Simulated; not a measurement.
# YRh2: a trial structure relaxed

Where does YRh2 go from the start given, fluorite type (Fm-3m, No. 225)?

Program: an electronic-structure code. Level of theory: DFT PBE, scalar-relativistic, plane waves, PAW. These are calculated values, not measurements.

## Step 1: The starting structure

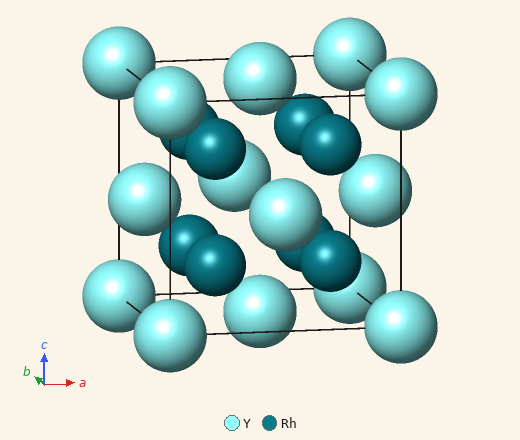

The starting structure, seen slightly off an axis (yttrium light teal, rhodium blue). Atoms on the faces are drawn again on the opposite ones. The cell drawn here is the conventional one.

Coordinates:

```
Y Rh
1.0
     0.00000    2.96208    2.96208
     2.96208    0.00000    2.96208
     2.96208    2.96208    0.00000
Y Rh
1 2
Direct
  0.00000 0.00000 0.00000
  0.25000 0.25000 0.25000
  0.75000 0.75000 0.75000
```

This is candidate A: fluorite type (Fm-3m, No. 225).

## Step 2: Quick check of gap, pressure and forces (candidate A)

input.yaml reads:

```yaml
crystal:
  lattice:
    - [0.0, 2.9620815213, 2.9620815213]
    - [2.9620815213, 0.0, 2.9620815213]
    - [2.9620815213, 2.9620815213, 0.0]
  atoms:
    - { symbol: "Y", position: [0.0, 0.0, 0.0] }
    - { symbol: Rh, position: [0.25, 0.25, 0.25] }
    - { symbol: Rh, position: [0.75, 0.75, 0.75] }
basis:
  ecutwfc: 420
kpoints:
  mp_grid: { grid: [6, 6, 6] }
hamiltonian:
  xc: pbe
scf:
  occupations: { method: gaussian, width: 0.1 }
  lower_state_search: "off"
output:
  forces: true
  stress: true
  eigenvalues: true
```

Started as:

```bash
$ dft run input.yaml --threads 1 --pin off --max-ram 2560MiB --backend cpu --events-out ev --progress --plain --runs-dir out
```

The log of the run, shortened:

```text
Warning: RAYON_NUM_THREADS=1 ignored (pool sized by the plan → 1); use --threads N
[...]
Pseudopotentials: kind: paw
Pseudopotential: Y, paw, valence charge 11, recommended cutoff 420 eV (normal), Y.paw
Pseudopotential: Rh, paw, valence charge 17, recommended cutoff 420 eV (normal), Rh.paw
Functional definition: PBE
[...]
Crystal: 3 atoms, lattice volume = 51.978 Å³
Basis set: ecut = 420 eV, 965 PW (Γ), exchange–correlation on 60×60×60 points (8 copies of the dense FFT grid, shifted against one another)
Bands: 27, of which v1, the nominal top of the filled ones, is band 23 counted from 1 (22 counted from 0)
Symmetry: 48 space group operations
Space group: Fm-3m (ITA 225), of the structure as read, at distance tolerance 3.7e-5 Å
k-points: 16 of 216
[...]
SCF iter   1: F=—  HF=-16653.515377 eV  |F-HF|=—  |Δ(HF+E_count)|=         —  Δρ=7.27e-3  dr2=2.30e-2  ethr=1.77e-3  ⟨swp⟩=5.1  Hψ=1634  notcnv=0
[...]
SCF iter   6: F=-16653.512775 eV  HF=-16653.512775 eV  |F-HF|=1.16e-10  |Δ(HF+E_count)|=   1.83e-8  Δρ=1.16e-6  dr2=3.70e-10  ethr=1.02e-10  ⟨swp⟩=3.2  Hψ=1555  notcnv=0
[...]
SCF converged after 6 iterations
Free energy (F): -16653.512775 eV
[...]
E sigma→0 (E₀):  -16653.507465 eV
Entropy (-TS):   -0.010619 eV (-3.540 meV/atom)
Fermi energy:    16.961852 eV
[...]
--- Forces (eV/Å), atoms counted from 1 ---
  atom   1  Y     -0.00000000     0.00000000    -0.00000000
  atom   2  Rh    -0.00000000     0.00000000    -0.00000000
  atom   3  Rh     0.00000000     0.00000000     0.00000000
[...]
--- Stress (GPa, compression-positive) ---
       25.264526       0.000000       0.000000
        0.000000      25.264526       0.000000
        0.000000      -0.000000      25.264526
  P = ⅓ Tr σ = 25.2645 GPa (252.645 kbar)
--- Band table (eV; the first three rows and the last of 16) ---
  k-point 0: bands = ["-60.5491", "-60.5149", "-28.5892", "-28.5892", "-28.5892", "-28.4662", "-28.4662", "-28.4662", "-23.8181", "-4.1637", "-4.1637", "-4.1637", "11.7558", "12.7684", "12.7684", "14.8360", "14.8360", "14.8360", "15.8718", "15.8718", "15.8718", "17.6960", "17.6960", [...]
[...]
```

It took 1.1 s on 1 thread of Intel Xeon Platinum 8488C (Sapphire Rapids), shared host; peak memory 0.37 GiB.

The probe gives pressure 25.3 GPa, largest force 0.00 eV/Å, gap on this mesh none (metal). With stress or forces this large, a rough relaxation on a coarse mesh goes ahead of the careful one.

## Step 3: Coarse relaxation (candidate A)

input.yaml: that of step 2 with these lines changed.

```diff
@@ -22 +22,6 @@
   eigenvalues: true
+relax:
+  adjacent_minimum: "off"
+  f_tol: 0.04
+  max_steps: 70
+  cell: { stress_tol: 0.4 }
```

Started as:

```bash
$ dft run input.yaml --threads 1 --pin off --max-ram 2560MiB --backend cpu --events-out ev --progress --plain --runs-dir out
```

The log of the run:

```text
Warning: RAYON_NUM_THREADS=1 ignored (pool sized by the plan → 1); use --threads N
Engine: dft, x86_64-unknown-linux-gnu
[... 4 set-up lines as earlier in the session ...]
  parameter kappa = 0.804
  parameter beta = 0.06672455060314922
  exchange = pbe_x(kappa = kappa, mu = beta*pi^2/3)
  correlation = pbe_c(beta = beta)
Crystal: 3 atoms, lattice volume = 51.978 Å³
Basis set: ecut = 420 eV, 965 PW (Γ), exchange–correlation on 60×60×60 points (8 copies of the dense FFT grid, shifted against one another)
Bands: 27, of which v1, the nominal top of the filled ones, is band 23 counted from 1 (22 counted from 0)
[... 2 set-up lines as earlier in the session ...]
k-points: 16 of 216
Non-local potential: Y, projectors of the file, l = 0: 3, l = 1: 2, l = 2: 2, l = 3: 1
Non-local potential: Rh, projectors of the file, l = 0: 3, l = 1: 2, l = 2: 2, l = 3: 1
PAW form: soft (Blöchl's): semilocal exchange-correlation on the pseudo side does not see the compensation charge
PAW one-centre angular grid: Y, 590 points (default); XC on 64 Gauss nodes
PAW one-centre angular grid: Rh, 590 points (default); XC on 64 Gauss nodes
Initial density: superposition of atomic densities (neutral atoms: chi_scale 0, normalization atom), corrected by the library's trained network
Initial wavefunctions: pseudopotential atomic-orbital guess
Functional: x = pbe(κ = 0.804, μ = 0.2195149727645171), c = pbe(β = 0.06672455060314922)
SCF iter   1: F=—  HF=-16653.515377 eV  |F-HF|=—  |Δ(HF+E_count)|=         —  Δρ=7.27e-3  dr2=2.30e-2  ethr=1.77e-3  ⟨swp⟩=5.1  Hψ=1634  notcnv=0
preconditioner: auto → none  [insulator: Δε(μ)=0.120 eV  Ē_g=9.491 eV  σ=0.100 eV  W_gap=0.58  n_scr=14 (ndim 8)  ℏωp=26.8 eV  f_vac=0.009  D(μ)=2.00/eV (n_scr^D=14)  ε∞_Penn≈9.0]
SCF iter   2: F=—  HF=-16653.512911 eV  |F-HF|=—  |Δ(HF+E_count)|=   2.47e-3  Δρ=2.45e-3  dr2=1.42e-3  ethr=5.12e-5  ⟨swp⟩=2.5  Hψ=785  notcnv=0
SCF iter   3: F=—  HF=-16653.512786 eV  |F-HF|=—  |Δ(HF+E_count)|=   1.24e-4  Δρ=7.94e-4  dr2=1.61e-4  ethr=3.16e-6  ⟨swp⟩=1.6  Hψ=454  notcnv=0
SCF iter   4: F=—  HF=-16653.512778 eV  |F-HF|=—  |Δ(HF+E_count)|=   8.85e-6  Δρ=5.66e-5  dr2=6.08e-7  ethr=3.57e-7  ⟨swp⟩=2.1  Hψ=552  notcnv=0
SCF iter   5: F=—  HF=-16653.512775 eV  |F-HF|=—  |Δ(HF+E_count)|=   2.98e-6  Δρ=1.57e-5  dr2=4.61e-8  ethr=1.35e-9  ⟨swp⟩=2.1  Hψ=775  notcnv=0
SCF iter   6: F=-16653.512775 eV  HF=-16653.512775 eV  |F-HF|=1.16e-10  |Δ(HF+E_count)|=   1.83e-8  Δρ=1.16e-6  dr2=3.70e-10  ethr=1.02e-10  ⟨swp⟩=3.2  Hψ=1555  notcnv=0
SCF 1 converged in 6 iterations: F = -16653.512775 eV  dr2 = 3.70e-10
relax step   1: F+E_penalty+E_count = -16653.51277456 eV  Δ(F+E_penalty+E_count) = +0.000e0 eV  max|allowed force component| = 4.626e-17 eV/Å  Δτ_max = 0.0000 Å  P = +25.265 GPa  Ω = 51.978 Å³  (6 SCF iters, dr2 threshold 1.00e-7 eV, accepted)
Crystal: 3 atoms, lattice volume = 59.957 Å³
Basis set: ecut = 420 eV, 1211 PW (Γ), exchange–correlation on 60×60×60 points (8 copies of the dense FFT grid, shifted against one another)
Initial density: handed on by an earlier stage of this run
Initial wavefunctions: those handed on with the density
iter 1 solved again at ethr=8.52e-4 eV; its pass at ethr=3.10e-3 eV (dr2=3.83e-1 eV) is discarded
SCF iter   1: F=—  HF=-16654.237304 eV  |F-HF|=—  |Δ(HF+E_count)|=         —  Δρ=1.99e-2  dr2=3.90e-1  ethr=8.52e-4  ⟨swp⟩=1.0  Hψ=2194  notcnv=0
preconditioner: auto → LDOS  [metal: Δε(μ)=0.055 eV  Ē_g=8.893 eV  σ=0.100 eV  W_gap=0.30  n_scr=14 (ndim 8)  ℏωp=24.9 eV  f_vac=0.026  D(μ)=3.23/eV (n_scr^D=26)  β→1.0]
SCF iter   2: F=—  HF=-16654.247004 eV  |F-HF|=—  |Δ(HF+E_count)|=   9.70e-3  Δρ=2.64e-2  dr2=5.40e-1  ethr=8.52e-4  ⟨swp⟩=2.6  Hψ=684  notcnv=0
SCF iter   3: F=—  HF=-16654.166819 eV  |F-HF|=—  |Δ(HF+E_count)|=   8.02e-2  Δρ=3.13e-3  dr2=4.81e-3  ethr=8.52e-4  ⟨swp⟩=2.5  Hψ=733  notcnv=0  defer=5
SCF iter   4: F=—  HF=-16654.166877 eV  |F-HF|=—  |Δ(HF+E_count)|=   5.83e-5  Δρ=3.03e-4  dr2=6.11e-5  ethr=1.07e-5  ⟨swp⟩=2.4  Hψ=662  notcnv=0  defer=5
SCF iter   5: F=—  HF=-16654.166891 eV  |F-HF|=—  |Δ(HF+E_count)|=   1.35e-5  Δρ=2.75e-5  dr2=5.49e-7  ethr=1.36e-7  ⟨swp⟩=2.0  Hψ=577  notcnv=0  defer=5
SCF iter   6: F=-16654.166891 eV  HF=-16654.166891 eV  |F-HF|=1.81e-8  |Δ(HF+E_count)|=   1.43e-7  Δρ=8.30e-6  dr2=2.71e-8  ethr=6.67e-10  ⟨swp⟩=6.2  Hψ=1721  notcnv=0
SCF 2 converged in 6 iterations: F = -16654.166891 eV  dr2 = 2.71e-8
relax step   2: F+E_penalty+E_count = -16654.16689067 eV  Δ(F+E_penalty+E_count) = -6.541e-1 eV  max|allowed force component| = 1.357e-16 eV/Å  Δτ_max = 0.0000 Å  P = +3.710 GPa  Ω = 59.957 Å³  energy of the carried Pulay correction = -2.778e-3 eV  (6 SCF iters, dr2 threshold 3.00e-7 eV, accepted)
Crystal: 3 atoms, lattice volume = 61.582 Å³
Basis set: ecut = 420 eV, 1243 PW (Γ), exchange–correlation on 60×60×60 points (8 copies of the dense FFT grid, shifted against one another)
iter 1 solved again at ethr=3.10e-5 eV; its pass at ethr=3.10e-3 eV (dr2=1.40e-2 eV) is discarded
SCF iter   1: F=—  HF=-16654.192191 eV  |F-HF|=—  |Δ(HF+E_count)|=         —  Δρ=3.93e-3  dr2=1.57e-2  ethr=3.10e-5  ⟨swp⟩=1.0  Hψ=2018  notcnv=0
preconditioner: auto → LDOS  [metal: Δε(μ)=0.054 eV  Ē_g=8.765 eV  σ=0.100 eV  W_gap=0.29  n_scr=14 (ndim 8)  ℏωp=24.6 eV  f_vac=0.019  D(μ)=2.72/eV (n_scr^D=14)  β→1.0]
SCF iter   2: F=—  HF=-16654.196650 eV  |F-HF|=—  |Δ(HF+E_count)|=   4.46e-3  Δρ=7.23e-3  dr2=4.48e-2  ethr=3.10e-5  ⟨swp⟩=3.0  Hψ=867  notcnv=0  recentre
SCF iter   3: F=—  HF=-16654.189501 eV  |F-HF|=—  |Δ(HF+E_count)|=   7.15e-3  Δρ=7.95e-4  dr2=5.63e-4  ethr=3.10e-5  ⟨swp⟩=2.1  Hψ=621  notcnv=0
SCF iter   4: F=—  HF=-16654.189419 eV  |F-HF|=—  |Δ(HF+E_count)|=   8.11e-5  Δρ=6.81e-5  dr2=1.04e-6  ethr=1.25e-6  ⟨swp⟩=2.0  Hψ=548  notcnv=0
SCF iter   5: F=—  HF=-16654.189421 eV  |F-HF|=—  |Δ(HF+E_count)|=   1.82e-6  Δρ=9.49e-6  dr2=3.29e-8  ethr=6.67e-10  ⟨swp⟩=6.5  Hψ=1787  notcnv=0
SCF iter   6: F=-16654.189421 eV  HF=-16654.189421 eV  |F-HF|=9.75e-10  |Δ(HF+E_count)|=   2.18e-8  Δρ=1.82e-6  dr2=2.11e-9  ethr=7.31e-11  ⟨swp⟩=2.0  Hψ=1354  notcnv=0
SCF 3 converged in 6 iterations: F = -16654.189421 eV  dr2 = 2.11e-9
relax step   3: F+E_penalty+E_count = -16654.18942130 eV  Δ(F+E_penalty+E_count) = -2.253e-2 eV  max|allowed force component| = 2.467e-16 eV/Å  Δτ_max = 0.0000 Å  P = +0.900 GPa  Ω = 61.582 Å³  energy of the carried Pulay correction = -3.296e-3 eV  (6 SCF iters, dr2 threshold 3.00e-7 eV, accepted)
Crystal: 3 atoms, lattice volume = 62.168 Å³
iter 1 solved again at ethr=3.74e-6 eV; its pass at ethr=3.10e-3 eV (dr2=1.68e-3 eV) is discarded
SCF iter   1: F=—  HF=-16654.191174 eV  |F-HF|=—  |Δ(HF+E_count)|=         —  Δρ=1.41e-3  dr2=2.04e-3  ethr=3.74e-6  ⟨swp⟩=2.0  Hψ=1983  notcnv=0
preconditioner: auto → LDOS  [metal: Δε(μ)=0.052 eV  Ē_g=8.726 eV  σ=0.100 eV  W_gap=0.28  n_scr=14 (ndim 8)  ℏωp=24.5 eV  f_vac=0.019  D(μ)=2.75/eV (n_scr^D=26)  β→1.0]
SCF iter   2: F=—  HF=-16654.191726 eV  |F-HF|=—  |Δ(HF+E_count)|=   5.52e-4  Δρ=2.55e-3  dr2=5.60e-3  ethr=3.74e-6  ⟨swp⟩=2.6  Hψ=736  notcnv=0  recentre
SCF iter   3: F=—  HF=-16654.190830 eV  |F-HF|=—  |Δ(HF+E_count)|=   8.96e-4  Δρ=2.72e-4  dr2=6.59e-5  ethr=3.74e-6  ⟨swp⟩=2.1  Hψ=610  notcnv=0
SCF iter   4: F=—  HF=-16654.190827 eV  |F-HF|=—  |Δ(HF+E_count)|=   3.49e-6  Δρ=2.51e-5  dr2=1.54e-7  ethr=6.67e-10  ⟨swp⟩=5.0  Hψ=2125  notcnv=0
SCF iter   5: F=-16654.190827 eV  HF=-16654.190827 eV  |F-HF|=3.09e-9  |Δ(HF+E_count)|=   1.40e-7  Δρ=3.47e-6  dr2=5.10e-9  ethr=3.42e-10  ⟨swp⟩=2.0  Hψ=1412  notcnv=0
SCF 4 converged in 5 iterations: F = -16654.190827 eV  dr2 = 5.10e-9
relax step   4: F+E_penalty+E_count = -16654.19082670 eV  Δ(F+E_penalty+E_count) = -1.405e-3 eV  max|allowed force component| = 3.115e-16 eV/Å  Δτ_max = 0.0000 Å  P = -0.024 GPa  Ω = 62.168 Å³  energy of the carried Pulay correction = -3.479e-3 eV  (5 SCF iters, dr2 threshold 3.00e-7 eV, accepted)
Initial wavefunctions: pseudopotential atomic-orbital guess (no wavefunctions were taken with the density)
iter 1 solved again at ethr=4.91e-7 eV; its pass at ethr=3.10e-3 eV (dr2=2.21e-4 eV) is discarded
SCF iter   1: F=—  HF=-16654.179056 eV  |F-HF|=—  |Δ(HF+E_count)|=         —  Δρ=2.01e-3  dr2=9.15e-5  ethr=4.91e-7  ⟨swp⟩=3.0  Hψ=2648  notcnv=0
preconditioner: auto → LDOS  [metal: Δε(μ)=0.053 eV  Ē_g=8.724 eV  σ=0.100 eV  W_gap=0.28  n_scr=14 (ndim 8)  ℏωp=24.5 eV  f_vac=0.019  D(μ)=2.75/eV (n_scr^D=26)  β→1.0]
SCF iter   2: F=—  HF=-16654.194759 eV  |F-HF|=—  |Δ(HF+E_count)|=   1.57e-2  Δρ=3.71e-4  dr2=1.23e-4  ethr=2.03e-7  ⟨swp⟩=2.4  Hψ=608  notcnv=0
SCF iter   3: F=—  HF=-16654.194743 eV  |F-HF|=—  |Δ(HF+E_count)|=   1.54e-5  Δρ=2.13e-4  dr2=3.23e-5  ethr=2.03e-7  ⟨swp⟩=2.1  Hψ=621  notcnv=0
SCF iter   4: F=—  HF=-16654.194742 eV  |F-HF|=—  |Δ(HF+E_count)|=   1.39e-6  Δρ=2.16e-5  dr2=2.29e-7  ethr=7.19e-8  ⟨swp⟩=2.2  Hψ=631  notcnv=0
SCF iter   5: F=—  HF=-16654.194738 eV  |F-HF|=—  |Δ(HF+E_count)|=   3.67e-6  Δρ=8.67e-6  dr2=6.83e-8  ethr=5.09e-10  ⟨swp⟩=2.0  Hψ=663  notcnv=0
SCF iter   6: F=-16654.194738 eV  HF=-16654.194738 eV  |F-HF|=4.55e-10  |Δ(HF+E_count)|=   3.13e-8  Δρ=1.61e-6  dr2=1.65e-9  ethr=4.27e-12  ⟨swp⟩=3.1  Hψ=1689  notcnv=0
SCF 5 converged in 6 iterations: F = -16654.194738 eV  dr2 = 1.65e-9
relax step   5: F+E_penalty+E_count = -16654.19473838 eV  Δ(F+E_penalty+E_count) = -3.912e-3 eV  max|allowed force component| = 2.405e-16 eV/Å  Δτ_max = 0.0000 Å  P = +0.069 GPa  Ω = 62.168 Å³  stress off target by 6.93e-2 GPa  SCF on the basis re-selected at this cell (its energy is not comparable with the rows above)  (6 SCF iters)
basis re-selected at this cell: Δ(F+E_penalty+E_count) = -3.912e-3 eV, ΔP = +0.093 GPa vs the last step (what re-selecting the basis moved, of the pressure what is left beyond the Pulay correction that the steps carried, after the strain that the cell walked since its last selection, with what the two solves' SCF thresholds leave and, on support functions, any second-order correction that the steps lacked; it is no measure of the basis error at this ecutwfc). This SCF's stress stands 6.93e-2 GPa from its target on what of the cell is left free (relax.cell.stress_tol is 4.00e-1 GPa) and its largest allowed force component is 2.41e-16 eV/Å (relax.f_tol is 4.00e-2 eV/Å): within both
SCF converged after 6 iterations
Free energy (F): -16654.194738 eV
Harris-Foulkes:  -16654.194738 eV  (|F-HF|=4.55e-10)
Internal energy: -16654.180973 eV  (E = F + TS)
E sigma→0 (E₀):  -16654.187856 eV
Entropy (-TS):   -0.013765 eV (-4.588 meV/atom)
Fermi energy:    13.501259 eV
--- Per-component energies (eV) ---
  E_band       = -488.754827
  E_kinetic    = 1462.131001
  E_local      = -5013.930043  (includes V_loc(G=0)·N_el)
  E_nonlocal   = 769.870857
  E_hartree    = 1826.664999
  E_xc         = -617.090031
  E_vxc        = -755.948365  (∫ρ·V_xc dr)
  E_paw        = -10004.582080  (= ΣΔE_a)
  E_vpaw       = -604.209999  (= ΣTr[D̂ρ^β])
  E_aug_tail   = 0.001741  (compensation charges beyond the density's cutoff)
  E_ewald      = -5077.247417
  E_smearing   = -0.013765  (= −TS)
  E_closure    = 0.000000  (closes the sum)
  Σ components = -16654.194738   (vs F -16654.194738, Δ=0.00e0)
--- Forces (eV/Å), atoms counted from 1 ---
  atom   1  Y      0.00000000     0.00000000     0.00000000
  atom   2  Rh    -0.00000000    -0.00000000    -0.00000000
  atom   3  Rh     0.00000000     0.00000000     0.00000000
  max |Σ_I F_I| component: 7.40e-17 eV/Å
--- Stress (GPa, compression-positive) ---
        0.069292      -0.000000      -0.000000
       -0.000000       0.069292      -0.000000
       -0.000000      -0.000000       0.069292
  P = ⅓ Tr σ = 0.0693 GPa (0.693 kbar)
--- Band table (eV; the first three rows and the last of 16) ---
  k-point 0: bands = ["-63.7474", "-63.7333", "-31.7292", "-31.7292", "-31.7292", "-31.6668", "-31.6668", "-31.6668", "-27.5773", "-7.7527", "-7.7527", "-7.7527", "8.7728", "10.3246", "10.3246", "11.7125", "11.7125", "11.7125", "12.6829", "12.6829", "12.6829", "14.0533", "14.0533", "15.7100", "15.7100", "15.7100", "19.1525"]
  k-point 1: bands = ["-63.7465", "-63.7342", "-31.7260", "-31.7252", "-31.7252", "-31.6742", "-31.6711", "-31.6711", "-27.5714", "-7.7645", "-7.7509", "-7.7509", "9.1892", "10.4893", "10.4893", "11.4830", "11.7295", "11.7295", "12.6175", "12.6175", "12.9546", "13.5907", "13.5907", "14.8066", "16.2673", "16.2673", "18.8656"]
  k-point 2: bands = ["-63.7438", "-63.7368", "-31.7187", "-31.7140", "-31.7140", "-31.6898", "-31.6828", "-31.6828", "-27.5597", "-7.7873", "-7.7472", "-7.7472", "10.2368", "10.9574", "10.9574", "11.3929", "11.7180", "11.7180", "12.4719", "12.4719", "12.7829", "12.8751", "12.8751", "13.6844", "16.9558", "16.9558", "18.7400"]
  k-point 15: bands = ["-63.7415", "-63.7391", "-31.7603", "-31.7412", "-31.7189", "-31.6793", "-31.6578", "-31.6544", "-27.5466", "-7.7990", "-7.7597", "-7.7404", "10.5458", "10.7034", "10.8247", "11.6168", "11.7127", "11.9670", "12.1975", "12.4086", "13.0029", "13.1357", "14.1724", "15.6396", "15.7522", "15.7952", "18.2987"]
--- Relaxed structure (4 steps of the walk, 4 accepted, 1 SCFs on fresh bases) ---
  F+E_penalty+E_count = -16654.19473838 eV   max|allowed force component| = 2.405e-16 eV/Å   (the final SCF, on the basis selected at the relaxed cell)
  cell:  # Å, volume = 62.1676 Å³
    - [3.853375086301588e-34, 3.1442082576356407, 3.1442082576356407]
    - [3.1442082576356407, 1.0541050906628455e-33, 3.1442082576356407]
    - [3.1442082576356407, 3.1442082576356407, 2.5476860164477946e-34]
  atoms:
    - { symbol: Y, position: [-1.1468713488317864e-34, 9.662616875984343e-35, 7.85652026365082e-35] }
    - { symbol: Rh, position: [0.25, 0.25, 0.25] }
    - { symbol: Rh, position: [0.7500000000000001, 0.7500000000000001, 0.7500000000000001] }
```

It took 5.9 s on 1 thread of Intel Xeon Platinum 8488C (Sapphire Rapids), shared host; peak memory 0.4 GiB.

The steps of the relaxation:

| step | E - E(step 1) (eV/cell) | largest force component (eV/Å) | pressure (GPa) | volume (Å³) |
| --- | --- | --- | --- | --- |
| 1 | 0.0000 | 0.0000 | 25.26 | 51.98 |
| 2 | -0.6541 | 0.0000 | 3.71 | 59.96 |
| 3 | -0.6766 | 0.0000 | 0.90 | 61.58 |
| 4 | -0.6781 | 0.0000 | -0.02 | 62.17 |
| 5 | -0.6820 | 0.0000 | 0.07 | 62.17 |

Step 1 is the start. Step 5 repeats the geometry before it on a plane-wave basis chosen anew for that cell, so its energy need not be comparable with the rows above.

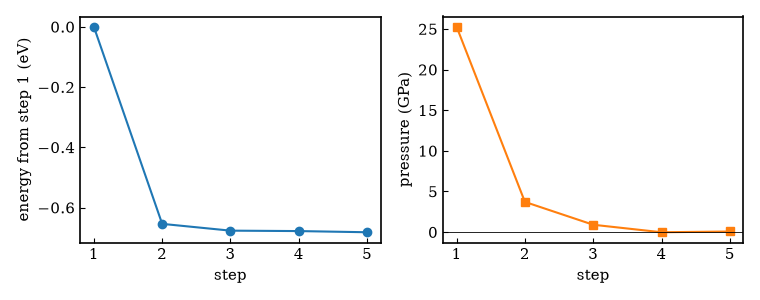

Energy and pressure along the relaxation.

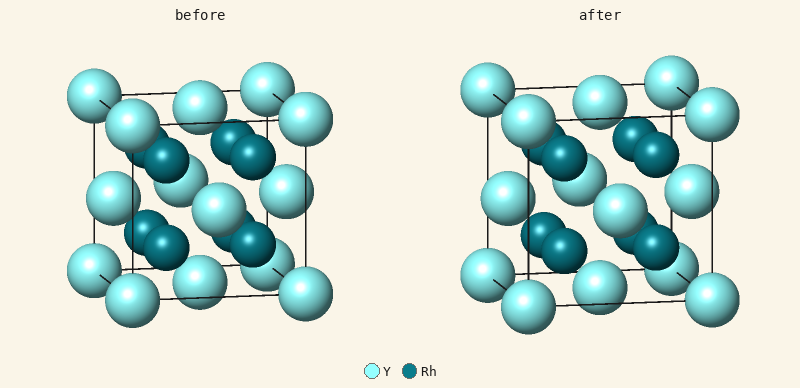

The structure before (left) and after (right) the relaxation, drawn at the same scale.

Lengths and angles in the start's conventional setting:

|  | before | after | change |
| --- | --- | --- | --- |
| a (Å) | 5.924 | 6.288 | +6.1 % |
| b (Å) | 5.924 | 6.288 | +6.1 % |
| c (Å) | 5.924 | 6.288 | +6.1 % |
| volume (Å³/atom) | 17.33 | 20.72 | +19.6 % |
| shortest distance (Å) | 2.565 | 2.723 | +6.1 % |
| space group (0.01 Å) | Fm-3m | Fm-3m | same |

The run keeps the 48 symmetry operations of the start, so it could not have lowered the symmetry.

(Continued in part 2 of 2.)
